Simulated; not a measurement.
Run report: Mn2B, geometry relaxation (part 1 of 2)

- system: Mn2B (Fmm2, 6 atoms in the cell)
- method: DFT r2SCAN + D3(BJ) with three-body term, scalar-relativistic, plane waves, PAW, spin-polarised

The structure derives from an entry of the Crystallography Open Database. It belongs to a series of runs on one base structure; here: volume 8.992 Å³/atom. Figures and captions count atoms from 1; the log counts them from 0 in places.

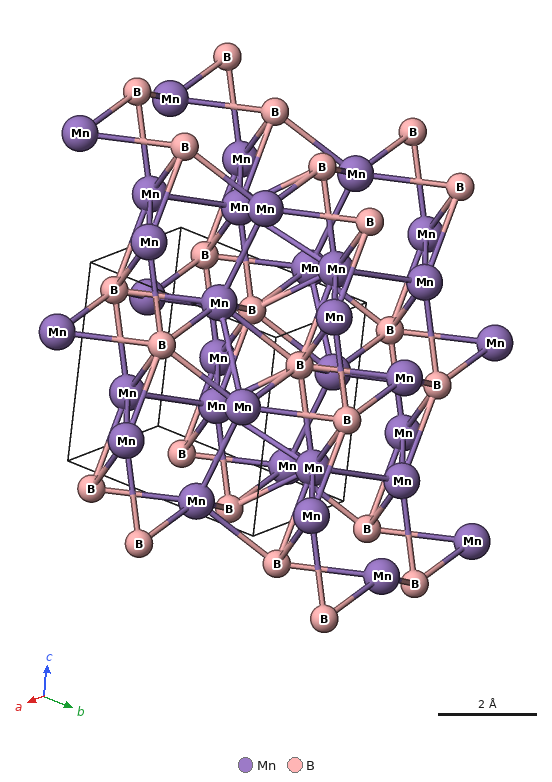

Fig. 1: The starting structure (ball-and-stick view of the cell of the calculation, repeated 2 × 2 × 2, seen slightly off an axis). An atom can appear more than once, as a periodic image.

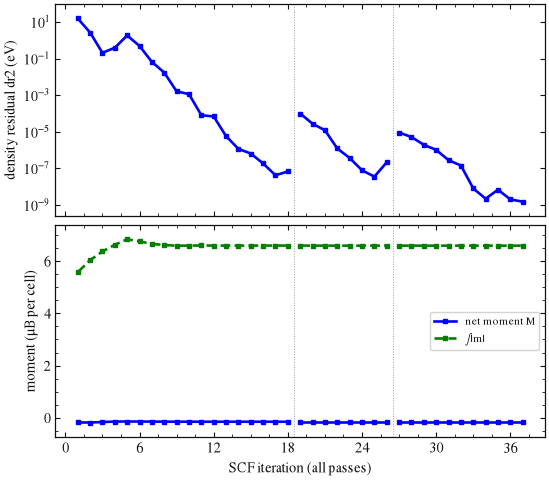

Fig. 2: Convergence of the self-consistent field: density residual dr2 and magnetic moment against the SCF iteration. The dotted lines part the SCF passes of the relaxation: geometry steps, rejected trials and re-solves on a re-selected basis. The passes take 18, 8 and 11 iterations. The net moment stays at −0.1 μB per cell.

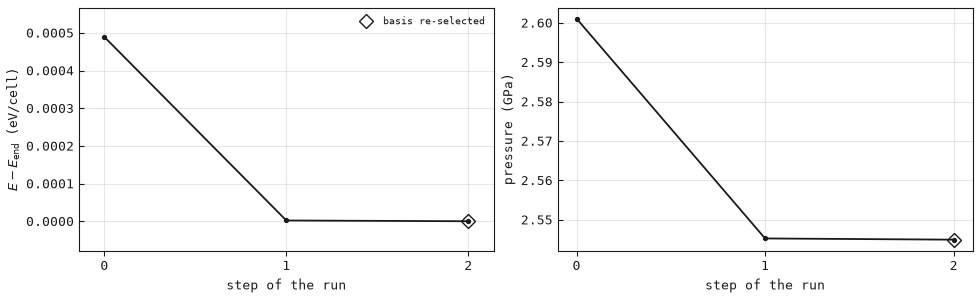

Fig. 3: Progress of the relaxation, step by step (the first geometry is step 0 here and step 1 in the log). After 1 geometry step the energy has fallen by 0.5 meV per cell of the calculation. Largest force component: 0.046 eV/Å at the start, 0.029 eV/Å at the end. Pressure: 2.60 GPa at the start and 2.54 GPa at the end. No atom moves by more than 0.005 Å relative to the cell. The space group stays Fmm2 (No. 42). A last SCF at the same geometry on a re-selected plane-wave basis shifts the energy by next to nothing (0.0 meV per cell of the calculation).

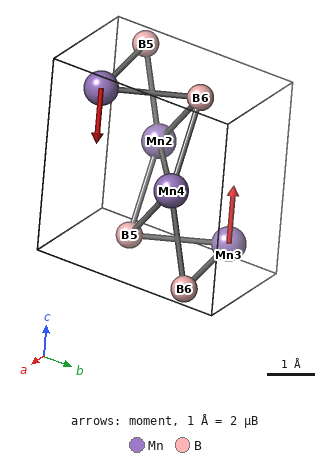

Fig. 4: Magnetic moments of the sites as red arrows (ball-and-stick view of the cell of the calculation, seen slightly off an axis; atoms are numbered from 1 in the order of the input); small moments hardly show. The run is collinear, so the axis drawn is arbitrary. Site moments: Mn3 (2.54 μB); Mn1 (−2.43 μB); Mn2, Mn4 (−0.14 μB). They are counted near the atoms and needn't add up to the moment of the cell.

The input and output of the run follow.

Input file
```yaml
crystal:
  lattice:
    - [-2.5585270942, 2.5585270942, 2.1034935936]
    - [2.5585270942, -2.5585270942, 2.1034935936]
    - [2.50623562, 2.50623562, -2.1034935936]
  atoms:
    - { symbol: Mn, position: [0.6643432213, 0.1643432213, 0.8286864426], spin: -2.84 }
    - { symbol: Mn, position: [0.1617098535, 0.3390357714, 0.5007456249], spin: -0.15 }
    - { symbol: Mn, position: [0.3363488359, 0.8363488359, 0.1726976719], spin: 2.95 }
    - { symbol: Mn, position: [0.8390357714, 0.6617098535, 0.5007456249], spin: -0.15 }
    - { symbol: B, position: [0.249281159, 0.249281159, -0.0014376821] }
    - { symbol: B, position: [0.749281159, 0.749281159, -0.0014376821] }
basis:
  ecutwfc: 500
  ecutrho_ratio: 4
kpoints:
  mp_grid: { grid: [8, 8, 8] }
hamiltonian:
  xc: r2scan
  dispersion: d3bjatm
scf:
  occupations: { method: gaussian, width: 0.05 }
output:
  forces: true
  stress: true
  eigenvalues: true
  populations: true
magnetization:
  spin_polarized: true
relax:
  f_tol: 0.04
  max_steps: 40
  cell: { stress_tol: 0.4, fix: [volume] }
```

Launched with:
```bash
dft run input.yaml --threads 4 --pin off --max-ram 8192MiB --backend cpu --events-out ev --progress --plain --runs-dir out
```

The program's output
```
Engine: dft, aarch64-unknown-linux-gnu
Pseudopotentials: kind: paw
Pseudopotential: Mn, paw, valence charge 15, recommended cutoff 500 eV (meta_gga), Mn.paw
Pseudopotential: B, paw, valence charge 3, recommended cutoff 500 eV (meta_gga), B.paw
Functional definition: r2SCAN
  parameter k0 = 0.174
  parameter k1 = 0.065
  parameter a1 = 4.9479
  exchange = r2scan_x(k0 = k0, k1 = k1, a1 = a1)
  correlation = r2scan_c
Crystal: 6 atoms, lattice volume = 53.953 Å³
Basis set: ecut = 500 eV, 1375 PW (Γ), exchange–correlation on 128×128×128 points (64 copies of the dense FFT grid, shifted against one another)
Bands: 44, of which v1, the nominal top of the filled ones, is band 33 counted from 1 (32 counted from 0)
Symmetry: 4 space group operations
Space group: Fmm2 (ITA 42), of the structure as read, at distance tolerance 3.8e-5 Å
Magnetic group: BNS 42.219 (UNI 317), of the structure as read, at distance tolerance 3.8e-5 Å
k-points: 95 of 512 (time reversal used)
Non-local potential: Mn, projectors of the file, l = 0: 3, l = 1: 2, l = 2: 3, l = 3: 1
Non-local potential: B, projectors of the file, l = 0: 2, l = 1: 2, l = 2: 1
PAW form: soft (Blöchl's): semilocal exchange-correlation on the pseudo side does not see the compensation charge
PAW frozen core: Mn, regenerated for the run's functional (the file was generated under x = pbe(κ = 0.804, μ = 0.2195149727645171), c = pbe(β = 0.06672455060314922))
PAW frozen core: B, regenerated for the run's functional (the file was generated under x = pbe(κ = 0.804, μ = 0.2195149727645171), c = pbe(β = 0.06672455060314922))
PAW one-centre angular grid: Mn, 590 points (default); XC on 160 Gauss nodes
PAW one-centre angular grid: B, 302 points (default); XC on 160 Gauss nodes
Initial density: superposition of atomic densities (chi_scale 0.1, normalization cell)
Starting moments: Σ|m| = 6.09 μB on 4 of 6 sites
Initial wavefunctions: pseudopotential atomic-orbital guess
Functional: x = r2scan, c = r2scan; τ floored in thin density (d = 2e-4 eV/Å³)
SCF iter   1: F=—  HF=-15934.180709 eV  |F-HF|=—  |Δ(HF+E_count)|=         —  Δρ=9.02e-2 (↑9.02e-2 ↓8.96e-2)  dr2=1.55e1  dr2_τ=1.56e-1  dr2_m=2.29e-1  M=-0.179 μB ∫|m|=5.576 μB  β_m=1.00  ethr=3.10e-3  ⟨swp⟩=6.0  Hψ=29879  notcnv=0  defer=17
Mixer restart at iter 1: flushing history
preconditioner: auto → Kerker (q_TF=auto, 2.821 Å⁻¹)  [metal: Δε(μ)=0.014 eV  Ē_g=7.621 eV  σ=0.050 eV  W_gap=0.16  n_scr=16 (ndim 8)  ℏωp=29.5 eV  f_vac=0.000  D(μ)=3.04/eV (n_scr^D=34)]
spin=Collinear: Kerker preconditioning applied to the charge; magnetization (m = ρ↑ − ρ↓) channel mixes plain (no charge-response kernel on spin).
SCF iter   2: F=—  HF=-15928.740679 eV  |F-HF|=—  |Δ(HF+E_count)|=    5.44e0  Δρ=3.55e-2 (↑3.55e-2 ↓3.48e-2)  dr2=2.64e0  dr2_τ=3.81e-2  dr2_m=8.75e-2  M=-0.180 μB ∫|m|=6.038 μB  β_m=1.00  ethr=3.10e-3  ⟨swp⟩=3.0  Hψ=18693  notcnv=0  defer=461  κ⁻¹=1.0e0(r=1)
SCF iter   3: F=—  HF=-15929.190894 eV  |F-HF|=—  |Δ(HF+E_count)|=   4.50e-1  Δρ=1.36e-2 (↑1.36e-2 ↓1.36e-2)  dr2=2.06e-1  dr2_τ=3.79e-3  dr2_m=3.38e-3  M=-0.163 μB ∫|m|=6.372 μB  β_m=1.00  ethr=3.10e-3  ⟨swp⟩=2.4  Hψ=14294  notcnv=0  defer=467  κ⁻¹=5.6e-2(r=2)
SCF iter   4: F=—  HF=-15929.631627 eV  |F-HF|=—  |Δ(HF+E_count)|=         —  Δρ=1.42e-2 (↑1.33e-2 ↓1.42e-2)  dr2=3.88e-1  dr2_τ=1.87e-3  dr2_m=2.11e-2  M=-0.144 μB ∫|m|=6.627 μB  β_m=1.00  ethr=3.12e-4  ⟨swp⟩=3.0  Hψ=13869  notcnv=0  defer=467
Mixer restart at iter 4: flushing history
SCF iter   5: F=—  HF=-15931.449935 eV  |F-HF|=—  |Δ(HF+E_count)|=    1.82e0  Δρ=3.27e-2 (↑3.23e-2 ↓3.27e-2)  dr2=1.83e0  dr2_τ=9.92e-3  dr2_m=4.84e-2  M=-0.142 μB ∫|m|=6.838 μB  β_m=1.00  ethr=7.58e-5  ⟨swp⟩=3.0  Hψ=19112  notcnv=0  defer=467
SCF iter   6: F=—  HF=-15931.421134 eV  |F-HF|=—  |Δ(HF+E_count)|=   2.88e-2  Δρ=1.47e-2 (↑1.47e-2 ↓1.45e-2)  dr2=4.85e-1  dr2_τ=5.71e-3  dr2_m=5.85e-3  M=-0.143 μB ∫|m|=6.759 μB  β_m=1.00  ethr=7.58e-5  ⟨swp⟩=3.0  Hψ=19178  notcnv=0  defer=470  κ⁻¹=1.0e0(r=1)
SCF iter   7: F=—  HF=-15931.504412 eV  |F-HF|=—  |Δ(HF+E_count)|=   8.33e-2  Δρ=4.48e-3 (↑4.46e-3 ↓4.48e-3)  dr2=6.56e-2  dr2_τ=1.66e-4  dr2_m=6.29e-4  M=-0.145 μB ∫|m|=6.661 μB  β_m=1.00  ethr=7.58e-5  ⟨swp⟩=3.0  Hψ=17776  notcnv=0  defer=470  κ⁻¹=7.2e-2(r=2)
SCF iter   8: F=—  HF=-15931.503313 eV  |F-HF|=—  |Δ(HF+E_count)|=   1.10e-3  Δρ=2.67e-3 (↑2.67e-3 ↓2.61e-3)  dr2=1.71e-2  dr2_τ=1.61e-4  dr2_m=7.15e-5  M=-0.147 μB ∫|m|=6.620 μB  β_m=1.00  ethr=7.58e-5  ⟨swp⟩=2.0  Hψ=11926  notcnv=0  defer=469  κ⁻¹=2.9e-3(r=3)
SCF iter   9: F=—  HF=-15931.495234 eV  |F-HF|=—  |Δ(HF+E_count)|=   8.08e-3  Δρ=1.24e-3 (↑1.24e-3 ↓1.18e-3)  dr2=1.61e-3  dr2_τ=2.40e-5  dr2_m=2.14e-5  M=-0.149 μB ∫|m|=6.593 μB  β_m=1.00  ethr=2.59e-5  ⟨swp⟩=2.0  Hψ=13315  notcnv=0  defer=469  κ⁻¹=3.6e-4(r=4)
SCF iter  10: F=—  HF=-15931.499158 eV  |F-HF|=—  |Δ(HF+E_count)|=   3.92e-3  Δρ=8.65e-4 (↑8.65e-4 ↓8.40e-4)  dr2=1.14e-3  dr2_τ=7.02e-6  dr2_m=1.95e-5  M=-0.149 μB ∫|m|=6.597 μB  β_m=1.00  ethr=2.43e-6  ⟨swp⟩=2.0  Hψ=16529  notcnv=0  defer=471  κ⁻¹=3.8e-5(r=5)
SCF iter  11: F=—  HF=-15931.500883 eV  |F-HF|=—  |Δ(HF+E_count)|=   1.72e-3  Δρ=2.43e-4 (↑2.43e-4 ↓2.39e-4)  dr2=8.04e-5  dr2_τ=9.49e-7  dr2_m=1.03e-5  M=-0.150 μB ∫|m|=6.601 μB  β_m=1.00  ethr=1.73e-6  ⟨swp⟩=2.0  Hψ=11683  notcnv=0  defer=471  κ⁻¹=5.2e-6(r=6)
SCF iter  12: F=—  HF=-15931.500729 eV  |F-HF|=—  |Δ(HF+E_count)|=   1.53e-4  Δρ=2.42e-4 (↑2.17e-4 ↓2.42e-4)  dr2=6.84e-5  dr2_τ=6.45e-7  dr2_m=9.77e-7  M=-0.150 μB ∫|m|=6.598 μB  β_m=1.00  ethr=1.22e-7  ⟨swp⟩=2.0  Hψ=14371  notcnv=0  defer=471  κ⁻¹=4.3e-6(r=7)
SCF iter  13: F=—  HF=-15931.501029 eV  |F-HF|=—  |Δ(HF+E_count)|=   3.00e-4  Δρ=7.59e-5 (↑5.93e-5 ↓7.59e-5)  dr2=5.77e-6  dr2_τ=8.84e-8  dr2_m=3.53e-7  M=-0.150 μB ∫|m|=6.597 μB  β_m=1.00  ethr=1.04e-7  ⟨swp⟩=2.0  Hψ=11600  notcnv=0  defer=471  κ⁻¹=1.3e-6(r=8)
SCF iter  14: F=—  HF=-15931.501032 eV  |F-HF|=—  |Δ(HF+E_count)|=   2.98e-6  Δρ=3.69e-5 (↑2.72e-5 ↓3.69e-5)  dr2=1.16e-6  dr2_τ=1.52e-8  dr2_m=7.54e-8  M=-0.150 μB ∫|m|=6.598 μB  β_m=1.00  ethr=8.75e-9  ⟨swp⟩=2.0  Hψ=14654  notcnv=0  defer=471  κ⁻¹=1.2e-6(r=8)
SCF iter  15: F=—  HF=-15931.501035 eV  |F-HF|=—  |Δ(HF+E_count)|=   3.03e-6  Δρ=2.23e-5 (↑1.52e-5 ↓2.23e-5)  dr2=6.47e-7  dr2_τ=4.68e-9  dr2_m=2.66e-8  M=-0.150 μB ∫|m|=6.598 μB  β_m=1.00  ethr=1.76e-9  ⟨swp⟩=2.0  Hψ=13401  notcnv=0  defer=471  κ⁻¹=3.0e-6(r=8)
SCF iter  16: F=—  HF=-15931.501035 eV  |F-HF|=—  |Δ(HF+E_count)|=   3.23e-7  Δρ=1.30e-5 (↑9.18e-6 ↓1.30e-5)  dr2=1.85e-7  dr2_τ=2.09e-9  dr2_m=2.20e-8  M=-0.150 μB ∫|m|=6.598 μB  β_m=1.00  ethr=9.80e-10  ⟨swp⟩=2.0  Hψ=13020  notcnv=0  defer=471  κ⁻¹=7.6e-7(r=8)
SCF iter  17: F=—  HF=-15931.501035 eV  |F-HF|=—  |Δ(HF+E_count)|=   2.64e-7  Δρ=6.11e-6 (↑6.11e-6 ↓5.90e-6)  dr2=4.20e-8  dr2_τ=7.26e-10  dr2_m=4.20e-9  M=-0.150 μB ∫|m|=6.598 μB  β_m=1.00  ethr=2.81e-10  ⟨swp⟩=2.0  Hψ=13213  notcnv=0  defer=471  κ⁻¹=3.4e-6(r=8)
SCF iter  18: F=-15931.501036 eV  HF=-15931.501036 eV  |F-HF|=2.16e-8  |Δ(HF+E_count)|=   1.17e-7  Δρ=8.49e-6 (↑3.76e-6 ↓8.49e-6)  dr2=6.78e-8  dr2_τ=4.52e-10  dr2_m=5.73e-9  M=-0.151 μB ∫|m|=6.598 μB  ethr=6.37e-11  ⟨swp⟩=8.1  Hψ=36398  notcnv=0
SCF 1 converged in 18 iterations: F = -15931.501036 eV  dr2 = 6.78e-8
  greatest PAW one-centre occupation: 1.001 electrons in one spin orbital (limit 2), on the Mn atom at site 2 (counted from 0), in its partial waves of l = 1
relax step   1: F+E_penalty+E_count = -15931.50103557 eV  Δ(F+E_penalty+E_count) = +0.000e0 eV  max|allowed force component| = 4.585e-2 eV/Å  Δτ_max = 0.0000 Å  P = +2.601 GPa  Ω = 53.953 Å³  fix = [volume]  reactions: volume +2.601 GPa  (18 SCF iters, dr2 threshold 1.00e-7 eV, accepted)
Initial density: handed on by an earlier stage of this run
Starting moments: Σ|m| = 6.09 μB on 4 of 6 sites; this step starts from the density that it was given
Initial wavefunctions: those handed on with the density
iter 1 solved again at ethr=1.57e-7 eV; its pass at ethr=3.10e-3 eV (dr2=1.04e-4 eV) is discarded
```

Timing: the run behind this (6 atoms in its input) took 1.7 min on 4 threads of Arm Neoverse V2, with a peak memory of 0.84 GiB. The host was shared, and the program was a development build.
